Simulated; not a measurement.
# NbO (sextet): PBE, r2SCAN, PBE0, B3LYP, wB97M-V, B2PLYP over vertical spin and charge gaps, def2-TZVPP

How well do these functionals follow the top wave-function level for NbO (sextet) over vertical spin and charge gaps?

Method: def2-TZVPP, all electrons in the functionals, frozen cores in the correlation of double hybrids and RPA; program: unnamed code, Gaussian basis.

Plan: PBE, r2SCAN, PBE0, B3LYP, wB97M-V, B2PLYP, at charge 0, sextet; charge 0, quartet; charge 0, octet; charge 1, quintet; charge 1, septet.

10 further runs of the same task are left out: 8 for a known fault of the program, 2 set aside as unsound or not needed.

**1. The geometry**

The geometry is a PBE0/def2-TZVP stationary point (not a proven minimum). No spin-orbit coupling is included. Elements past krypton take def2 core potentials.

2 atoms, charge 0, spin multiplicity 6.

Atoms are counted from 1 here; the program's logs count them from 0.

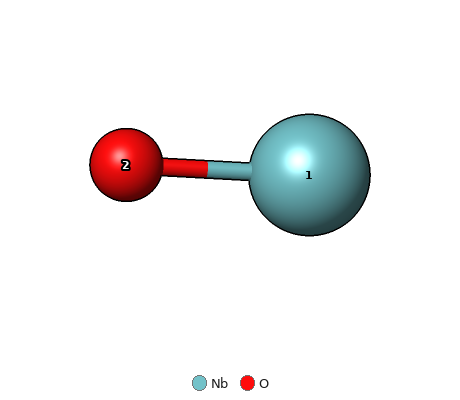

The structure; niobium teal, oxygen red; atoms are numbered from 1 in the order of the file.

No dispersion term is added; wB97M-V holds VV10 nonlocal correlation. B3LYP takes the VWN-RPA correlation.

The geometry shown and the zero of energy belong to the point charge 0, sextet. The yardstick, UCCSD(T), and other wave-function levels (R restricted, U unrestricted, valence and pair active spaces) come from earlier runs.

**2. PBE, charge 0, sextet**

The input, in.yaml:

```yaml
crystal:
  periodic: [false, false, false]
  atoms:
    - {symbol: Nb, position_ang: [0.000000, 0.000000, 0.000000]}
    - {symbol: O, position_ang: [0.000000, 0.000000, 1.966800]}
basis:
  gaussian: {orbitals: def2-TZVPP}
magnetization: {spin_polarized: true, initial_magnetization: 5}
hamiltonian: {xc: {name: PBE}}
output: {orbitals: {seedname: orbitals}}
```

Command:

```sh
$ dft run in.yaml --threads 1 --pin off --events-out ev --progress --plain --max-ram 4096MiB --backend cpu
```

Output, cut to the lines that bear on the results:

```text
Functional definition: PBE
  name "PBE"
  cite "Perdew, Burke & Ernzerhof, Phys. Rev. Lett. 77, 3865 (1996) doi:10.1103/PhysRevLett.77.3865"
  parent pbe
[...]
480 factors; their error is unknown
[...]
mean field -3592.01508962 eV, -132.0041197881 hartree, gradient 3.3e-5 eV, S^2 8.754793; 13 other end points of the search recorded, 0 dependent functions left out
reference -3592.01513604 eV, -132.0041214943 hartree; 13, 8 occupied and 74, 79 virtual orbitals, 480 factors
Total energy: -3592.01513604 eV, -132.0041214943 hartree
```

Wall time 18 s (1 thread of AMD EPYC 7R13, shared host).

From the report: ⟨S²⟩ of the determinant 8.755 (pure sextet: 8.75).

**3. PBE, charge 0, quartet**

in.yaml: that of step 2 with these lines changed.

```diff
@@ -7,3 +7,3 @@
   gaussian: {orbitals: def2-TZVPP}
-magnetization: {spin_polarized: true, initial_magnetization: 5}
+magnetization: {spin_polarized: true, initial_magnetization: 3}
 hamiltonian: {xc: {name: PBE}}
```

The command is unchanged.

Output, cut to the lines that bear on the results:

```text
Functional definition: PBE
  name "PBE"
  cite "Perdew, Burke & Ernzerhof, Phys. Rev. Lett. 77, 3865 (1996) doi:10.1103/PhysRevLett.77.3865"
  parent pbe
[...]
480 factors; their error is unknown
[...]
mean field -3594.93713693 eV, -132.1115030462 hartree, gradient 3.7e-5 eV, S^2 3.834865; 9 other end points of the search recorded, 0 dependent functions left out
reference -3594.93718138 eV, -132.1115046797 hartree; 12, 9 occupied and 75, 78 virtual orbitals, 480 factors
Total energy: -3594.93718138 eV, -132.1115046797 hartree
```

It took 10 s on 1 thread of AMD EPYC 7R13, shared host.

From the report: ⟨S²⟩ of the determinant 3.835 (pure quartet: 3.75).

From charge 0, sextet: -67.4 kcal/mol.

**4. PBE, charge 0, octet**

in.yaml: that of step 3 with these lines changed.

```diff
@@ -7,3 +7,3 @@
   gaussian: {orbitals: def2-TZVPP}
-magnetization: {spin_polarized: true, initial_magnetization: 3}
+magnetization: {spin_polarized: true, initial_magnetization: 7}
 hamiltonian: {xc: {name: PBE}}
```

The command is unchanged.

Output, cut to the lines that bear on the results:

```text
Functional definition: PBE
  name "PBE"
  cite "Perdew, Burke & Ernzerhof, Phys. Rev. Lett. 77, 3865 (1996) doi:10.1103/PhysRevLett.77.3865"
  parent pbe
[...]
480 factors; their error is unknown
[...]
mean field -3586.75780720 eV, -131.8109182230 hartree, gradient 6.7e-6 eV, S^2 15.753075; 12 other end points of the search recorded, 0 dependent functions left out
reference -3586.75785239 eV, -131.8109198835 hartree; 14, 7 occupied and 73, 80 virtual orbitals, 480 factors
Total energy: -3586.75785239 eV, -131.8109198835 hartree
```

Wall time 11 s (1 thread of AMD EPYC 7R13, shared host).

From the report: ⟨S²⟩ of the determinant 15.753 (pure octet: 15.75).

From charge 0, sextet: +121.2 kcal/mol.

**5. PBE, charge 1, quintet**

in.yaml: that of step 4 with these lines changed.

```diff
@@ -7,3 +7,4 @@
   gaussian: {orbitals: def2-TZVPP}
-magnetization: {spin_polarized: true, initial_magnetization: 7}
+total_charge: 1
+magnetization: {spin_polarized: true, initial_magnetization: 4}
 hamiltonian: {xc: {name: PBE}}
```

The command is unchanged.

Output, cut to the lines that bear on the results:

```text
Functional definition: PBE
  name "PBE"
  cite "Perdew, Burke & Ernzerhof, Phys. Rev. Lett. 77, 3865 (1996) doi:10.1103/PhysRevLett.77.3865"
  parent pbe
[...]
480 factors; their error is unknown
[...]
mean field -3584.61734519 eV, -131.7322576949 hartree, gradient 1.0e-5 eV, S^2 6.004645; 14 other end points of the search recorded, 0 dependent functions left out
reference -3584.61738692 eV, -131.7322592283 hartree; 12, 8 occupied and 75, 79 virtual orbitals, 480 factors
Total energy: -3584.61738692 eV, -131.7322592283 hartree
```

It took 20 s on 1 thread of AMD EPYC 7R13, shared host.

From the report: ⟨S²⟩ of the determinant 6.005 (pure quintet: 6.00).

From charge 0, sextet: +170.6 kcal/mol.

**6. PBE, charge 1, septet**

in.yaml: that of step 5 with these lines changed.

```diff
@@ -8,3 +8,3 @@
 total_charge: 1
-magnetization: {spin_polarized: true, initial_magnetization: 4}
+magnetization: {spin_polarized: true, initial_magnetization: 6}
 hamiltonian: {xc: {name: PBE}}
```

The command is unchanged.

Output, cut to the lines that bear on the results:

```text
Functional definition: PBE
  name "PBE"
  cite "Perdew, Burke & Ernzerhof, Phys. Rev. Lett. 77, 3865 (1996) doi:10.1103/PhysRevLett.77.3865"
  parent pbe
[...]
480 factors; their error is unknown
[...]
mean field -3580.33346358 eV, -131.5748279494 hartree, gradient 4.9e-6 eV, S^2 12.003133; 11 other end points of the search recorded, 0 dependent functions left out
reference -3580.33351469 eV, -131.5748298276 hartree; 13, 7 occupied and 74, 80 virtual orbitals, 480 factors
Total energy: -3580.33351469 eV, -131.5748298276 hartree
```

Wall time 17 s (1 thread of AMD EPYC 7R13, shared host).

From the report: ⟨S²⟩ of the determinant 12.003 (pure septet: 12.00).

From charge 0, sextet: +269.4 kcal/mol.

**7. r2SCAN, charge 0, sextet**

The input, in.yaml:

```yaml
crystal:
  periodic: [false, false, false]
  atoms:
    - {symbol: Nb, position_ang: [0.000000, 0.000000, 0.000000]}
    - {symbol: O, position_ang: [0.000000, 0.000000, 1.966800]}
basis:
  gaussian: {orbitals: def2-TZVPP}
magnetization: {spin_polarized: true, initial_magnetization: 5}
hamiltonian: {xc: {name: r2SCAN}}
```

The command is unchanged.

Output, cut to the lines that bear on the results:

```text
Functional definition: r2SCAN
  name "r2SCAN"
  cite "Furness, Kaplan, Ning, Perdew & Sun, J. Phys. Chem. Lett. 11, 8208 (2020) doi:10.1021/acs.jpclett.0c02405"
  cite "Furness, Kaplan, Ning, Perdew & Sun, J. Phys. Chem. Lett. 11, 9248 (2020) doi:10.1021/acs.jpclett.0c03077"
  parent r2scan
[...]
480 factors; their error is unknown
[...]
mean field -3593.70307891 eV, -132.0661522505 hartree, gradient 9.0e-6 eV, S^2 8.758052; 14 other end points of the search recorded, 0 dependent functions left out
reference -3593.70310378 eV, -132.0661531645 hartree; 13, 8 occupied and 74, 79 virtual orbitals, 480 factors
Total energy: -3593.70310378 eV, -132.0661531645 hartree
```

Run time: 46 s. Hardware: 1 thread of AMD EPYC 7R13, shared host.

From the report: ⟨S²⟩ of the determinant 8.758 (pure sextet: 8.75).

**8. r2SCAN, charge 0, quartet**

in.yaml: that of step 7 with these lines changed.

```diff
@@ -7,3 +7,3 @@
   gaussian: {orbitals: def2-TZVPP}
-magnetization: {spin_polarized: true, initial_magnetization: 5}
+magnetization: {spin_polarized: true, initial_magnetization: 3}
 hamiltonian: {xc: {name: r2SCAN}}
```

Launched as before.

Output, cut to the lines that bear on the results:

```text
Functional definition: r2SCAN
  name "r2SCAN"
  cite "Furness, Kaplan, Ning, Perdew & Sun, J. Phys. Chem. Lett. 11, 8208 (2020) doi:10.1021/acs.jpclett.0c02405"
  cite "Furness, Kaplan, Ning, Perdew & Sun, J. Phys. Chem. Lett. 11, 9248 (2020) doi:10.1021/acs.jpclett.0c03077"
  parent r2scan
[...]
480 factors; their error is unknown
[...]
mean field -3596.10947358 eV, -132.1545856235 hartree, gradient 5.2e-6 eV, S^2 3.911148; 10 other end points of the search recorded, 0 dependent functions left out
reference -3596.10949720 eV, -132.1545864917 hartree; 12, 9 occupied and 75, 78 virtual orbitals, 480 factors
Total energy: -3596.10949720 eV, -132.1545864917 hartree
```

Run time: 20 s. Hardware: 1 thread of AMD EPYC 7R13, shared host.

From the report: ⟨S²⟩ of the determinant 3.911 (pure quartet: 3.75).

From charge 0, sextet: -55.5 kcal/mol.

**9. r2SCAN, charge 0, octet**

in.yaml: that of step 8 with these lines changed.

```diff
@@ -7,3 +7,4 @@
   gaussian: {orbitals: def2-TZVPP}
-magnetization: {spin_polarized: true, initial_magnetization: 3}
+magnetization: {spin_polarized: true, initial_magnetization: 7}
 hamiltonian: {xc: {name: r2SCAN}}
+output: {forces: true}
```

Launched as before.

Output, cut to the lines that bear on the results:

```text
Functional definition: r2SCAN
  name "r2SCAN"
  cite "Furness, Kaplan, Ning, Perdew & Sun, J. Phys. Chem. Lett. 11, 8208 (2020) doi:10.1021/acs.jpclett.0c02405"
  cite "Furness, Kaplan, Ning, Perdew & Sun, J. Phys. Chem. Lett. 11, 9248 (2020) doi:10.1021/acs.jpclett.0c03077"
  parent r2scan
[...]
480 factors; their error is unknown
[...]
mean field -3588.66470104 eV, -131.8809952789 hartree, gradient 2.1e-6 eV, S^2 15.756223; 9 other end points of the search recorded, 0 dependent functions left out
[...]
reference -3588.66472395 eV, -131.8809961208 hartree; 14, 7 occupied and 73, 80 virtual orbitals, 480 factors
Total energy: -3588.66472395 eV, -131.8809961208 hartree
Atom 0 at     0.000000     0.000000     0.000000 Å, force     0.000000    -0.000000    -6.985595 eV/Å
Atom 1 at     0.000000     0.000000     1.966800 Å, force    -0.000000     0.000000     6.985595 eV/Å
Dipole moment:     0.000000    -0.000000     0.405364 e Å
```

Wall time 20 s (1 thread of AMD EPYC 7R13, shared host).

From the report: ⟨S²⟩ of the determinant 15.756 (pure octet: 15.75).

From charge 0, sextet: +116.2 kcal/mol.

**10. r2SCAN, charge 1, quintet**

in.yaml: that of step 9 with these lines changed.

```diff
@@ -7,3 +7,4 @@
   gaussian: {orbitals: def2-TZVPP}
-magnetization: {spin_polarized: true, initial_magnetization: 7}
+total_charge: 1
+magnetization: {spin_polarized: true, initial_magnetization: 4}
 hamiltonian: {xc: {name: r2SCAN}}
```

Same command.

Output, cut to the lines that bear on the results:

```text
Functional definition: r2SCAN
  name "r2SCAN"
  cite "Furness, Kaplan, Ning, Perdew & Sun, J. Phys. Chem. Lett. 11, 8208 (2020) doi:10.1021/acs.jpclett.0c02405"
  cite "Furness, Kaplan, Ning, Perdew & Sun, J. Phys. Chem. Lett. 11, 9248 (2020) doi:10.1021/acs.jpclett.0c03077"
  parent r2scan
[...]
480 factors; their error is unknown
[...]
mean field -3586.23653937 eV, -131.7917619835 hartree, gradient 1.2e-9 eV, S^2 6.007247; 31 other end points of the search recorded, 0 dependent functions left out
[...]
reference -3586.23655157 eV, -131.7917624317 hartree; 12, 8 occupied and 75, 79 virtual orbitals, 480 factors
Total energy: -3586.23655157 eV, -131.7917624317 hartree
Atom 0 at     0.000000     0.000000     0.000000 Å, force    -0.000002    -0.000005     1.723864 eV/Å
Atom 1 at     0.000000     0.000000     1.966800 Å, force     0.000002     0.000005    -1.723864 eV/Å
Dipole moment:    -0.008578     0.003800    -0.891064 e Å
```

Run time: 2.2 min. Hardware: 1 thread of AMD EPYC 7R13, shared host.

From the report: ⟨S²⟩ of the determinant 6.007 (pure quintet: 6.00).

From charge 0, sextet: +172.2 kcal/mol.

**11. r2SCAN, charge 1, septet**

in.yaml: that of step 10 with these lines changed.

```diff
@@ -8,4 +8,3 @@
 total_charge: 1
-magnetization: {spin_polarized: true, initial_magnetization: 4}
+magnetization: {spin_polarized: true, initial_magnetization: 6}
 hamiltonian: {xc: {name: r2SCAN}}
-output: {forces: true}
```

The command is unchanged.

Output, cut to the lines that bear on the results:

```text
Functional definition: r2SCAN
  name "r2SCAN"
  cite "Furness, Kaplan, Ning, Perdew & Sun, J. Phys. Chem. Lett. 11, 8208 (2020) doi:10.1021/acs.jpclett.0c02405"
  cite "Furness, Kaplan, Ning, Perdew & Sun, J. Phys. Chem. Lett. 11, 9248 (2020) doi:10.1021/acs.jpclett.0c03077"
  parent r2scan
[...]
480 factors; their error is unknown
[...]
mean field -3582.29221914 eV, -131.6468108884 hartree, gradient 2.0e-6 eV, S^2 12.006205; 14 other end points of the search recorded, 0 dependent functions left out
reference -3582.29223674 eV, -131.6468115353 hartree; 13, 7 occupied and 74, 80 virtual orbitals, 480 factors
Total energy: -3582.29223674 eV, -131.6468115353 hartree
```

Wall time 38 s (1 thread of AMD EPYC 7R13, shared host).

From the report: ⟨S²⟩ of the determinant 12.006 (pure septet: 12.00).

From charge 0, sextet: +263.1 kcal/mol.

**12. PBE0, charge 0, sextet**

The input, in.yaml:

```yaml
crystal:
  periodic: [false, false, false]
  atoms:
    - {symbol: Nb, position_ang: [0.000000, 0.000000, 0.000000]}
    - {symbol: O, position_ang: [0.000000, 0.000000, 1.966800]}
basis:
  gaussian: {orbitals: def2-TZVPP}
magnetization: {spin_polarized: true, initial_magnetization: 5}
hamiltonian: {xc: {name: PBE0}}
output: {orbitals: {seedname: orbitals}}
```

The command is unchanged.

Output, cut to the lines that bear on the results:

```text
Functional definition: PBE0
  name "PBE0"
  cite "Adamo & Barone, J. Chem. Phys. 110, 6158 (1999) doi:10.1063/1.478522"
  cite "Perdew, Burke & Ernzerhof, Phys. Rev. Lett. 77, 3865 (1996) doi:10.1103/PhysRevLett.77.3865"
  parent pbe
[...]
528 factors; their error is unknown
[...]
mean field -3591.29756366 eV, -131.9777511957 hartree, gradient 1.6e-5 eV, S^2 8.754973; 5 other end points of the search recorded, 0 dependent functions left out
reference -3591.29759824 eV, -131.9777524664 hartree; 13, 8 occupied and 74, 79 virtual orbitals, 528 factors
Total energy: -3591.29759824 eV, -131.9777524664 hartree
```

Wall time 8.5 s (1 thread of AMD EPYC 7R13, shared host).

From the report: ⟨S²⟩ of the determinant 8.755 (pure sextet: 8.75).

The fields below are evaluated on a grid from the run's orbitals.

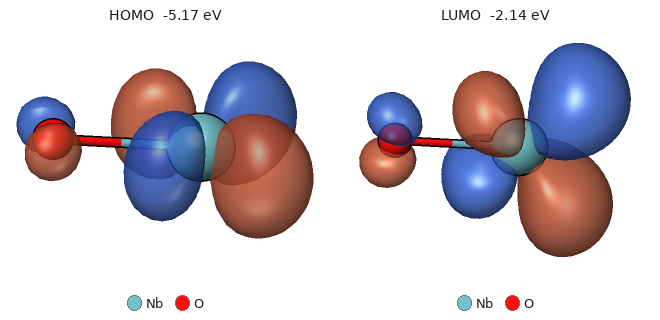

PBE0/def2-TZVPP orbitals (alpha spin) near the gap, drawn at the value that encloses 70 % of each; the two colours are the two signs.

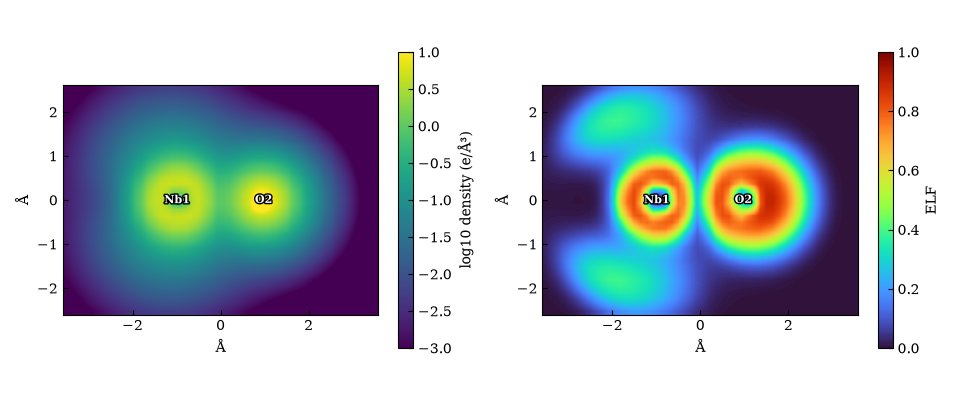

Density (left) and ELF (right) in a plane through or near 2 of the atoms.

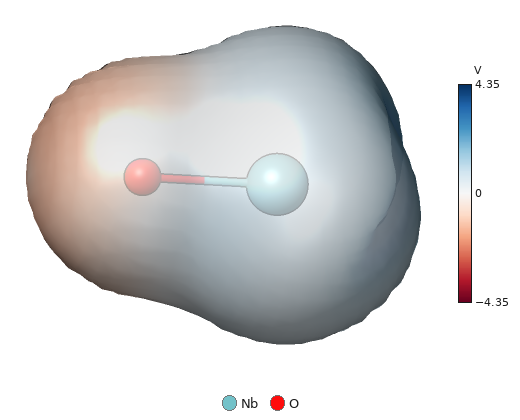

The potential that a unit positive charge feels on the 0.002 e/bohr³ surface, from -1.42 V near O2 to 4.35 V near Nb1.

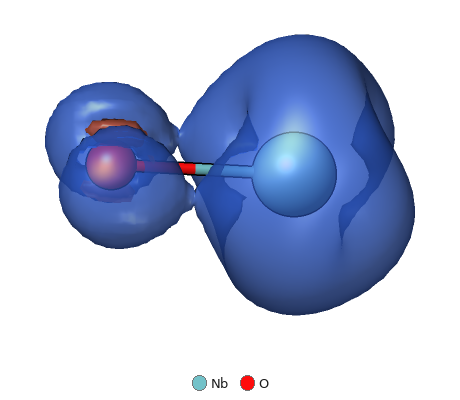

Spin density at ±0.1 e/Å³ (alpha excess blue, beta excess red).

**13. PBE0, charge 0, quartet**

in.yaml: that of step 12 with these lines changed.

```diff
@@ -7,3 +7,3 @@
   gaussian: {orbitals: def2-TZVPP}
-magnetization: {spin_polarized: true, initial_magnetization: 5}
+magnetization: {spin_polarized: true, initial_magnetization: 3}
 hamiltonian: {xc: {name: PBE0}}
```

Same command.

Output, cut to the lines that bear on the results:

```text
Functional definition: PBE0
  name "PBE0"
  cite "Adamo & Barone, J. Chem. Phys. 110, 6158 (1999) doi:10.1063/1.478522"
  cite "Perdew, Burke & Ernzerhof, Phys. Rev. Lett. 77, 3865 (1996) doi:10.1103/PhysRevLett.77.3865"
  parent pbe
[...]
528 factors; their error is unknown
[...]
mean field -3593.49875961 eV, -132.0586436546 hartree, gradient 1.7e-5 eV, S^2 3.902930; 5 other end points of the search recorded, 0 dependent functions left out
reference -3593.49879314 eV, -132.0586448871 hartree; 12, 9 occupied and 75, 78 virtual orbitals, 528 factors
Total energy: -3593.49879314 eV, -132.0586448871 hartree
```

Wall time 2.8 s (1 thread of AMD EPYC 7R13, shared host).

From the report: ⟨S²⟩ of the determinant 3.903 (pure quartet: 3.75).

From charge 0, sextet: -50.8 kcal/mol.

**14. PBE0, charge 0, octet**

The input, in.yaml:

```yaml
crystal:
  periodic: [false, false, false]
  atoms:
    - {symbol: Nb, position_ang: [0.000000, 0.000000, 0.000000]}
    - {symbol: O, position_ang: [0.000000, 0.000000, 1.966800]}
basis:
  gaussian: {orbitals: def2-TZVPP}
magnetization: {spin_polarized: true, initial_magnetization: 7}
hamiltonian: {xc: {name: PBE0}}
output: {forces: true, orbitals: {seedname: orbitals}}
```

Launched as before.

Output, cut to the lines that bear on the results:

```text
Functional definition: PBE0
  name "PBE0"
  cite "Adamo & Barone, J. Chem. Phys. 110, 6158 (1999) doi:10.1063/1.478522"
  cite "Perdew, Burke & Ernzerhof, Phys. Rev. Lett. 77, 3865 (1996) doi:10.1103/PhysRevLett.77.3865"
  parent pbe
[...]
528 factors; their error is unknown
[...]
mean field -3586.42164129 eV, -131.7985643533 hartree, gradient 2.9e-5 eV, S^2 15.754277; 3 other end points of the search recorded, 0 dependent functions left out
[...]
reference -3586.42167503 eV, -131.7985655934 hartree; 14, 7 occupied and 73, 80 virtual orbitals, 528 factors
Total energy: -3586.42167503 eV, -131.7985655934 hartree
Atom 0 at     0.000000     0.000000     0.000000 Å, force    -0.000000    -0.000000    -6.878074 eV/Å
Atom 1 at     0.000000     0.000000     1.966800 Å, force     0.000000     0.000000     6.878074 eV/Å
Dipole moment:     0.000000    -0.000000     0.376088 e Å
```

Run time: 5.5 s. Hardware: 1 thread of AMD EPYC 7R13, shared host.

From the report: ⟨S²⟩ of the determinant 15.754 (pure octet: 15.75).

From charge 0, sextet: +112.4 kcal/mol.

(Part 1 of 3 ends here.)
